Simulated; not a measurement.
# AlMgH₃ (singlet): one geometry, many settings at distance Mg2–H5 = 1.382 Å

Aim: run AlMgH₃ (singlet) at one geometry under a spread of methods and options, and see what each costs and gives.

Program: an electronic-structure code, Gaussian basis. Level of theory: the settings change from run to run. These are calculated values, not measurements.

28 further runs of the same task are left out: 1 for a known fault of the program, 17 that didn't finish, 10 set aside as unsound or not needed. Runs told in other sessions of the task aren't counted.

### Step 1. What is computed

The geometry derives from a PBE0/def2-TZVP stationary point (not a proven minimum). One bond is set to the value named and the two fragments are kept rigid.

5 atoms, charge 0, spin multiplicity 1.

Atoms are counted from 1 here; the program's logs count them from 0.

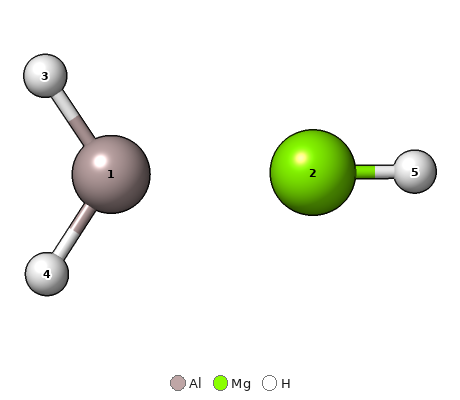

The structure; aluminium light grey, magnesium green, hydrogen white; atoms are numbered from 1 in the order of the file.

### Step 2. BCCD on RHF/6-31G

in.yaml

```yaml
crystal:
  periodic: [false, false, false]
  atoms:
    - {symbol: Al, position_ang: [0.000000, 0.000000, 1.270387]}
    - {symbol: Mg, position_ang: [0.000000, 0.000000, -1.470575]}
    - {symbol: H, position_ang: [0.000000, 1.336907, 2.153176]}
    - {symbol: H, position_ang: [0.000000, -1.336907, 2.153176]}
    - {symbol: H, position_ang: [0.000000, 0.000000, -2.852575]}
basis:
  gaussian: {orbitals: 6-31G}
magnetization: {spin_polarized: false}
correlation: {method: bccd, electrons: all, diis_vectors: 12}
accuracy: high
scf: {omitted_lower_state_checks: [cluster_reference]}
```

On the command line:

```sh
$ dft run in.yaml --threads 1 --pin off --events-out ev --progress --plain --max-ram 2393MiB
```

The program printed, shortened:

```text
Functional definition: HF
  name "HF"
  cite "Fock, Z. Phys. 61, 126 (1930) doi:10.1007/BF01340294"
  parent pbe
[...]
710 factors; integrals over basis functions are off by at most 3.6e-9 eV
[...]
mean field -12058.55659943 eV, -443.1437814457 hartree, gradient 1.6e-8 eV, S^2 0.000000; 0 other end points of the search recorded, 0 dependent functions left out
reference -12058.55659943 eV, -443.1437814457 hartree; 14, 14 occupied and 18, 18 virtual orbitals, 710 factors
second order -1.67000455 eV of doubles, -0.00000000 eV of singles
cycle   1  -2.07290529 eV  change   -4.0e-1 eV  update   6.1e-2
[...]
cycle  20  -2.29026611 eV  change  -1.5e-10 eV  update   1.4e-9
Total energy: -12060.84686553 eV, -443.2279471728 hartree
Checks for a lower state left out: cluster_reference
```

Run time: 0.84 s. Hardware: 1 thread of INTEL XEON PLATINUM 8581C at 2.30GHz, shared host.

From the report: correlation -2.2903 eV; largest double amplitude 0.05.

### Step 3. CCSD(T) on RHF/def2-SVPD

Edit in.yaml of step 2 so:

```diff
@@ -9,6 +9,5 @@
 basis:
-  gaussian: {orbitals: 6-31G}
+  gaussian: {orbitals: def2-SVPD}
 magnetization: {spin_polarized: false}
-correlation: {method: bccd, electrons: all, diis_vectors: 12}
-accuracy: high
-scf: {omitted_lower_state_checks: [cluster_reference]}
+hamiltonian: {pseudopotentials: {relativity: none}}
+correlation: {method: ccsd_t, electrons: all, diis_vectors: 2}
```

Same command.

The program printed, shortened:

```text
Functional definition: HF
  name "HF"
  cite "Fock, Z. Phys. 61, 126 (1930) doi:10.1007/BF01340294"
  parent pbe
[...]
604 factors; integrals over basis functions are off by at most 1.1e-3 eV
[...]
mean field -12056.07527395 eV, -443.0525944164 hartree, gradient 2.1e-6 eV, S^2 0.000000; 0 other end points of the search recorded, 0 dependent functions left out
reference -12056.07527395 eV, -443.0525944164 hartree; 14, 14 occupied and 55, 55 virtual orbitals, 604 factors
second order -3.41341730 eV of doubles, -0.00000000 eV of singles
cycle   1  -4.04765078 eV  change   -6.3e-1 eV  update   7.0e-2
[...]
cycle  10  -4.32598494 eV  change    1.7e-5 eV  update   1.6e-5
perturbative correction -0.08506350 eV, -0.0031260261 hartree
Total energy: -12060.48632240 eV, -443.2146974568 hartree
```

Run time: 1.7 s. Hardware: 1 thread of INTEL XEON PLATINUM 8581C at 2.30GHz, shared host.

From the report: correlation -4.4110 eV; T1 0.006; largest double amplitude 0.05.

### Step 4. CCSDT(Q) on RHF/STO-3G

Edit in.yaml of step 3 so:

```diff
@@ -9,5 +9,5 @@
 basis:
-  gaussian: {orbitals: def2-SVPD}
+  gaussian: {orbitals: STO-3G}
 magnetization: {spin_polarized: false}
-hamiltonian: {pseudopotentials: {relativity: none}}
-correlation: {method: ccsd_t, electrons: all, diis_vectors: 2}
+correlation: {method: ccsdt_q, electrons: valence}
+scf: {lower_state_search: light}
```

The command is unchanged.

The program printed, shortened:

```text
Functional definition: HF
  name "HF"
  cite "Fock, Z. Phys. 61, 126 (1930) doi:10.1007/BF01340294"
  parent pbe
[...]
337 factors; integrals over basis functions are off by at most 2.3e-7 eV
[...]
mean field -11911.80789217 eV, -437.7508659238 hartree, gradient 3.5e-6 eV, S^2 0.000000; 0 other end points of the search recorded, 0 dependent functions left out
6 core orbitals not correlated, not the lowest: weight in the atoms' cores, before any rotation towards them, 1.000 or more for the frozen orbitals, at most 0.000 for the correlated occupied ones
reference -11911.80789217 eV, -437.7508659238 hartree; 8, 8 occupied and 7, 7 virtual orbitals, 337 factors
second order -1.78828760 eV of doubles, -0.00000000 eV of singles
cycle   1  -2.14684399 eV  change   -3.6e-1 eV  update   6.1e-2
[...]
cycle  11  -2.43363607 eV  change   -6.5e-7 eV  update   1.2e-6
perturbative correction -0.00166684 eV, -0.0000612553 hartree
Total energy: -11914.24319508 eV, -437.8403616552 hartree
```

Run time: 0.57 s. Hardware: 1 thread of INTEL XEON PLATINUM 8581C at 2.30GHz, shared host.

From the report: correlation -2.4353 eV; T1 0.009; largest double amplitude 0.13.

### Step 5. BCCD/def2-mTZVP

Edit in.yaml of step 4 so:

```diff
@@ -9,5 +9,6 @@
 basis:
-  gaussian: {orbitals: STO-3G}
-magnetization: {spin_polarized: false}
-correlation: {method: ccsdt_q, electrons: valence}
-scf: {lower_state_search: light}
+  gaussian: {orbitals: def2-mTZVP}
+magnetization: {spin_polarized: true, initial_magnetization: 0}
+hamiltonian: {xc: {name: B3LYP}}
+correlation: {method: bccd, electrons: valence}
+accuracy: high
```

Same command.

The program printed, shortened:

```text
Functional definition: B3LYP
  name "B3LYP"
  cite "Stephens, Devlin, Chabalowski & Frisch, J. Phys. Chem. 98, 11623 (1994) doi:10.1021/j100096a001"
  cite "Becke, Phys. Rev. A 38, 3098 (1988) doi:10.1103/PhysRevA.38.3098"
  cite "Lee, Yang & Parr, Phys. Rev. B 37, 785 (1988) doi:10.1103/PhysRevB.37.785"
  cite "Vosko, Wilk & Nusair, Can. J. Phys. 58, 1200 (1980) doi:10.1139/p80-159"
[...]
876 factors; integrals over basis functions are off by at most 6.3e-9 eV
[...]
mean field -12089.35446579 eV, -444.2755821591 hartree, gradient 1.7e-8 eV, S^2 0.000000; 0 other end points of the search recorded, 0 dependent functions left out
6 core orbitals not correlated, not the lowest: weight in the atoms' cores, before any rotation towards them, 1.000 or more for the frozen orbitals, at most 0.000 for the correlated occupied ones
reference -12059.48190101 eV, -443.1777856516 hartree; 8, 8 occupied and 31, 31 virtual orbitals, 876 factors
second order -3.96825501 eV of doubles, -0.21583477 eV of singles
cycle   1  -4.52526949 eV  change   -3.4e-1 eV  update   5.9e-2
[...]
cycle  20  -4.74718417 eV  change  -8.2e-11 eV  update   1.1e-9
Total energy: -12064.22908518 eV, -443.3522414522 hartree
```

Run time: 4.4 s. Hardware: 1 thread of INTEL XEON PLATINUM 8581C at 2.30GHz, shared host.

From the report: ⟨S²⟩ of the determinant 0.000 (pure singlet: 0.00); correlation -4.7472 eV; largest double amplitude 0.05.

### Step 6. CISD/6-31G

Edit in.yaml of step 5 so:

```diff
@@ -9,6 +9,5 @@
 basis:
-  gaussian: {orbitals: def2-mTZVP}
-magnetization: {spin_polarized: true, initial_magnetization: 0}
-hamiltonian: {xc: {name: B3LYP}}
-correlation: {method: bccd, electrons: valence}
-accuracy: high
+  gaussian: {orbitals: 6-31G}
+correlation: {active_space: {ras: {orbitals: [4, 0, 18], electrons: 8, max_holes: 2, max_particles: 2}, fixed_orbitals: true}}
+scf: {lower_state_search: off}
+output: {forces: true}
```

The command is unchanged.

The program printed, shortened:

```text
Functional definition: HF
  name "HF"
  cite "Fock, Z. Phys. 61, 126 (1930) doi:10.1007/BF01340294"
  parent pbe
[...]
366 factors; integrals over basis functions are off by at most 1.5e-4 eV
[...]
mean field -12058.55637211 eV, -443.1437730921 hartree, gradient 3.0e-6 eV, S^2 0.000000; 0 other end points of the search recorded, 0 dependent functions left out
reference -12058.55637211 eV, -443.1437730921 hartree; 14, 14 occupied and 18, 18 virtual orbitals, 366 factors
state -12060.58837972 eV, -443.2184479944 hartree
[...]
Total energy: -12060.58837972 eV, -443.2184479944 hartree
Atom 0 at     0.000000     0.000000     1.270387 Å, force     0.000000    -0.000000    -0.374953 eV/Å
Atom 1 at     0.000000     0.000000    -1.470575 Å, force    -0.000000     0.000000     5.877693 eV/Å
Atom 2 at     0.000000     1.336907     2.153176 Å, force     0.000000     0.383043     0.295887 eV/Å
Atom 3 at     0.000000    -1.336907     2.153176 Å, force    -0.000000    -0.383043     0.295887 eV/Å
Atom 4 at     0.000000     0.000000    -2.852575 Å, force    -0.000000     0.000000    -6.094514 eV/Å
Dipole moment:    -0.000000    -0.000000    -0.224528 e Å
Checks for a lower state left out: starts, cluster_reference, orbital_swaps, neighbouring_geometries, increment
```

Run time: 0.6 s. Hardware: 1 thread of INTEL XEON PLATINUM 8581C at 2.30GHz, shared host.

From the report: 2,407 determinants.

### Step 7. CASSCF(2,2)/6-31G

Edit in.yaml of step 6 so:

```diff
@@ -10,4 +10,3 @@
   gaussian: {orbitals: 6-31G}
-correlation: {active_space: {ras: {orbitals: [4, 0, 18], electrons: 8, max_holes: 2, max_particles: 2}, fixed_orbitals: true}}
-scf: {lower_state_search: off}
+correlation: {active_space: {window: {electrons: 2, orbitals: 2}, states: [{multiplicity: 1, weights: [1, 1, 1]}, {multiplicity: 3, weights: [1]}]}}
 output: {forces: true}
```

Launched as before.

The program printed, shortened:

```text
Functional definition: HF
  name "HF"
  cite "Fock, Z. Phys. 61, 126 (1930) doi:10.1007/BF01340294"
  parent pbe
[...]
656 factors; integrals over basis functions are off by at most 1.4e-7 eV
[...]
mean field -12058.55659941 eV, -443.1437814451 hartree, gradient 2.9e-6 eV, S^2 0.000000; 0 other end points of the search recorded, 0 dependent functions left out
reference -12058.55659941 eV, -443.1437814451 hartree; 14, 14 occupied and 18, 18 virtual orbitals, 656 factors
state -12058.51502314 eV, -443.1422535454 hartree
state -12055.29567615 eV, -443.0239447257 hartree
state -12051.22373739 eV, -442.8743037364 hartree
state -12056.40631159 eV, -443.0647598253 hartree
[...]
Total energy: -12055.36018707 eV, -443.0263154582 hartree
Atom 0 at     0.000000     0.000000     1.270387 Å, force    -0.000000    -0.000000     1.429129 eV/Å
Atom 1 at     0.000000     0.000000    -1.470575 Å, force    -0.000000     0.000000     5.398453 eV/Å
Atom 2 at     0.000000     1.336907     2.153176 Å, force     0.000000     0.495770    -0.548731 eV/Å
Atom 3 at     0.000000    -1.336907     2.153176 Å, force     0.000000    -0.495770    -0.548731 eV/Å
Atom 4 at     0.000000     0.000000    -2.852575 Å, force     0.000000    -0.000000    -5.730120 eV/Å
Dipole moment:    -0.000000     0.000000    -0.455961 e Å
```

Wall time 0.72 s (1 thread of INTEL XEON PLATINUM 8581C at 2.30GHz, shared host).

From the report: 4 determinants; active occupations (of the averaged states) 1.00, 1.00.

### Step 8. CASSCF(8,4)/def2-SVP

Edit in.yaml of step 7 so:

```diff
@@ -9,4 +9,4 @@
 basis:
-  gaussian: {orbitals: 6-31G}
-correlation: {active_space: {window: {electrons: 2, orbitals: 2}, states: [{multiplicity: 1, weights: [1, 1, 1]}, {multiplicity: 3, weights: [1]}]}}
+  gaussian: {orbitals: def2-SVP}
+correlation: {active_space: {window: {electrons: 8, orbitals: 4}}}
 output: {forces: true}
```

The command is unchanged.

The program printed, shortened:

```text
Functional definition: HF
  name "HF"
  cite "Fock, Z. Phys. 61, 126 (1930) doi:10.1007/BF01340294"
  parent pbe
[...]
459 factors; integrals over basis functions are off by at most 1.1e-3 eV
[...]
mean field -12056.00676450 eV, -443.0500767404 hartree, gradient 7.4e-7 eV, S^2 0.000000; 0 other end points of the search recorded, 0 dependent functions left out
reference -12056.00676450 eV, -443.0500767404 hartree; 14, 14 occupied and 37, 37 virtual orbitals, 459 factors
state -12056.00676450 eV, -443.0500767404 hartree
[...]
Total energy: -12056.00676450 eV, -443.0500767404 hartree
Atom 0 at     0.000000     0.000000     1.270387 Å, force    -0.000000    -0.000000     0.261309 eV/Å
Atom 1 at     0.000000     0.000000    -1.470575 Å, force    -0.000000    -0.000000     5.622769 eV/Å
Atom 2 at     0.000000     1.336907     2.153176 Å, force     0.000000    -0.051845     0.001319 eV/Å
Atom 3 at     0.000000    -1.336907     2.153176 Å, force     0.000000     0.051845     0.001319 eV/Å
Atom 4 at     0.000000     0.000000    -2.852575 Å, force     0.000000     0.000000    -5.886717 eV/Å
Dipole moment:     0.000000    -0.000000    -0.268147 e Å
```

Wall time 1.1 s (1 thread of INTEL XEON PLATINUM 8581C at 2.30GHz, shared host).

From the report: 1 determinant; active occupations 2.00, 2.00, 2.00, 2.00. With so small a space the active step adds no correlation: the energy is the mean field's.

### Step 9. BCCD/6-31G

Edit in.yaml of step 8 so:

```diff
@@ -9,4 +9,6 @@
 basis:
-  gaussian: {orbitals: def2-SVP}
-correlation: {active_space: {window: {electrons: 8, orbitals: 4}}}
+  gaussian: {orbitals: 6-31G}
+magnetization: {spin_polarized: true, initial_magnetization: 0}
+hamiltonian: {xc: {name: B3LYP}}
+correlation: {method: bccd, electrons: valence}
 output: {forces: true}
```

The command is unchanged.

The program printed, shortened:

```text
Functional definition: B3LYP
  name "B3LYP"
  cite "Stephens, Devlin, Chabalowski & Frisch, J. Phys. Chem. 98, 11623 (1994) doi:10.1021/j100096a001"
  cite "Becke, Phys. Rev. A 38, 3098 (1988) doi:10.1103/PhysRevA.38.3098"
  cite "Lee, Yang & Parr, Phys. Rev. B 37, 785 (1988) doi:10.1103/PhysRevB.37.785"
  cite "Vosko, Wilk & Nusair, Can. J. Phys. 58, 1200 (1980) doi:10.1139/p80-159"
[...]
366 factors; integrals over basis functions are off by at most 1.5e-4 eV
[...]
mean field -12088.10870602 eV, -444.2298013317 hartree, gradient 1.7e-6 eV, S^2 0.000000; 0 other end points of the search recorded, 0 dependent functions left out
6 core orbitals not correlated, not the lowest: weight in the atoms' cores, before any rotation towards them, 1.000 or more for the frozen orbitals, at most 0.000 for the correlated occupied ones
reference -12058.32972956 eV, -443.1354441318 hartree; 8, 8 occupied and 18, 18 virtual orbitals, 366 factors
second order -1.68887478 eV of doubles, -0.14601835 eV of singles
cycle   1  -2.19401575 eV  change   -3.6e-1 eV  update   5.6e-2
[...]
cycle  11  -2.38699389 eV  change   -8.1e-8 eV  update   5.9e-7
[...]
Total energy: -12060.71672345 eV, -443.2231645393 hartree
Atom 0 at     0.000000     0.000000     1.270387 Å, force     0.000000     0.000000    -0.408681 eV/Å
Atom 1 at     0.000000     0.000000    -1.470575 Å, force     0.000000    -0.000000     5.891463 eV/Å
Atom 2 at     0.000000     1.336907     2.153176 Å, force     0.000000     0.416338     0.314939 eV/Å
Atom 3 at     0.000000    -1.336907     2.153176 Å, force     0.000000    -0.416338     0.314939 eV/Å
Atom 4 at     0.000000     0.000000    -2.852575 Å, force    -0.000000     0.000000    -6.112660 eV/Å
Dipole moment:    -0.000000     0.000000    -0.220589 e Å
```

It took 2.5 s on 1 thread of INTEL XEON PLATINUM 8581C at 2.30GHz, shared host.

From the report: ⟨S²⟩ of the determinant 0.000 (pure singlet: 0.00); correlation -2.3870 eV; largest double amplitude 0.05.

### Step 10. CCSDT(Q)/6-31G*

Edit in.yaml of step 9 so:

```diff
@@ -9,6 +9,6 @@
 basis:
-  gaussian: {orbitals: 6-31G}
+  gaussian: {orbitals: "6-31G*", point_charges: [{charge: 0.50, position_ang: [2.771, 1.000, -0.279]}]}
 magnetization: {spin_polarized: true, initial_magnetization: 0}
-hamiltonian: {xc: {name: B3LYP}}
-correlation: {method: bccd, electrons: valence}
-output: {forces: true}
+hamiltonian: {xc: {name: r2SCAN}}
+correlation: {method: ccsdt_q, electrons: outside_noble_gas}
+scf: {lower_state_search: full}
```

Same command.

The program printed, shortened:

```text
Functional definition: r2SCAN
  name "r2SCAN"
  cite "Furness, Kaplan, Ning, Perdew & Sun, J. Phys. Chem. Lett. 11, 8208 (2020) doi:10.1021/acs.jpclett.0c02405"
  cite "Furness, Kaplan, Ning, Perdew & Sun, J. Phys. Chem. Lett. 11, 9248 (2020) doi:10.1021/acs.jpclett.0c03077"
  parent r2scan
[...]
738 factors; integrals over basis functions are off by at most 2.4e-7 eV
[...]
mean field -12085.40302893 eV, -444.1303695328 hartree, gradient 5.7e-6 eV, S^2 0.000000; 2 other end points of the search recorded, 0 dependent functions left out
10 core orbitals not correlated: weight in the atoms' cores, before any rotation towards them, 1.000 or more for the frozen orbitals, at most 0.000 for the correlated occupied ones
reference -12058.82638350 eV, -443.1536958276 hartree; 4, 4 occupied and 30, 30 virtual orbitals, 738 factors
second order -2.28573577 eV of doubles, -0.11159817 eV of singles
cycle   1  -2.87102996 eV  change   -4.7e-1 eV  update   6.8e-2
[...]
cycle  15  -3.17001495 eV  change   -4.2e-7 eV  update   5.6e-7
perturbative correction -0.00235765 eV, -0.0000866422 hartree
Total energy: -12061.99875610 eV, -443.2702783704 hartree
```

It took 8 s on 1 thread of INTEL XEON PLATINUM 8581C at 2.30GHz, shared host.

From the report: ⟨S²⟩ of the determinant 0.000 (pure singlet: 0.00); correlation -3.1724 eV; T1 0.013; largest double amplitude 0.07. The orbitals are Kohn-Sham ones, so correlation energy and T1 don't compare with those on Hartree-Fock orbitals.

### Step 11. All runs side by side

Where basis and cores are those of an earlier FCI/6-31G run (-12060.7311 eV), and the records show the same count of frozen orbitals and kind of state, the miss against it is given; a blank cell means that this couldn't be shown.

| level | correlated | functions | energy (eV) | from FCI (meV) | time |
| --- | --- | --- | --- | --- | --- |
| BCCD on RHF/6-31G | all | 32 | -12060.8469 |  | 0.84 s |
| CCSD(T) on RHF/def2-SVPD | all | 69 | -12060.4863 |  | 1.7 s |
| CCSDT(Q) on RHF/STO-3G | valence | 21 | -11914.2432 |  | 0.57 s |
| BCCD/def2-mTZVP (on B3LYP orbitals) | valence | 45 | -12064.2291 |  | 4.4 s |
| CISD/6-31G | outside noble gas | 32 | -12060.5884 | 142.8 | 0.6 s |
| CASSCF(2,2)/6-31G (mean of several states) |  | 32 | -12055.3602 |  | 0.72 s |
| CASSCF(8,4)/def2-SVP |  | 51 | -12056.0068 |  | 1.1 s |
| BCCD/6-31G (on B3LYP orbitals) | valence | 32 | -12060.7167 |  | 2.5 s |
| CCSDT(Q)/6-31G* (beside a point charge, on r2SCAN orbitals) | outside noble gas | 44 | -12061.9988 |  | 8 s |

### Step 12. Results

| quantity | value |
| --- | --- |
| runs | 9 |
| quickest | CCSDT(Q) on RHF/STO-3G, 0.57 s |
| slowest | CCSDT(Q)/6-31G* (beside a point charge, on r2SCAN orbitals), 8 s |

In words: Total energies in different bases, with other cores or another treatment of relativity can't be set against each other. CCSDT(Q)/6-31G* (beside a point charge, on r2SCAN orbitals) took 14 times as long as CCSDT(Q) on RHF/STO-3G; the jobs differ in more than the method.

Hardware used for the timed runs behind this: one thread of Intel Xeon Platinum 8581C. The machines were shared with other jobs. The program was a development build.
